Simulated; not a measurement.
# Rh₂Si: crystal structure

Rh₂Si in the orthorhombic space group Pnma; a = 5.479 Å, b = 3.957 Å and c = 7.427 Å. Cell and atoms were relaxed with PBE.

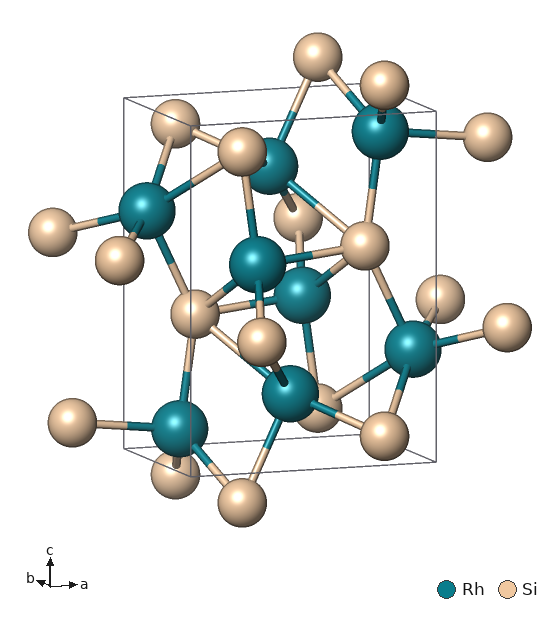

The frame is the conventional cell. Atoms beyond the cell are drawn where they complete the neighbours of those inside.

Of the 8 Rh atoms in the cell, 4 have five Si neighbours, three at 2.49 Å and two at 2.82 Å, at the corners of a distorted square pyramid. The other 4 have four Si neighbours, 2.41–2.46 Å away. Each Si is bound to nine Rh. Taken together, the bonds run through the whole crystal in three dimensions.

With 4 formula units in a cell of 161.0 Å³ the density is 9.65 g/cm³. The structure is taken as given: this run doesn't tell whether it is the form that the compound takes at room conditions.

Run time: 71 s on 4 threads of Intel Xeon Platinum 8488C (Sapphire Rapids), shared host (cell relaxation, PBE, SiRh2, 12 atoms, k-mesh 7×10×6, cutoff 420 eV).
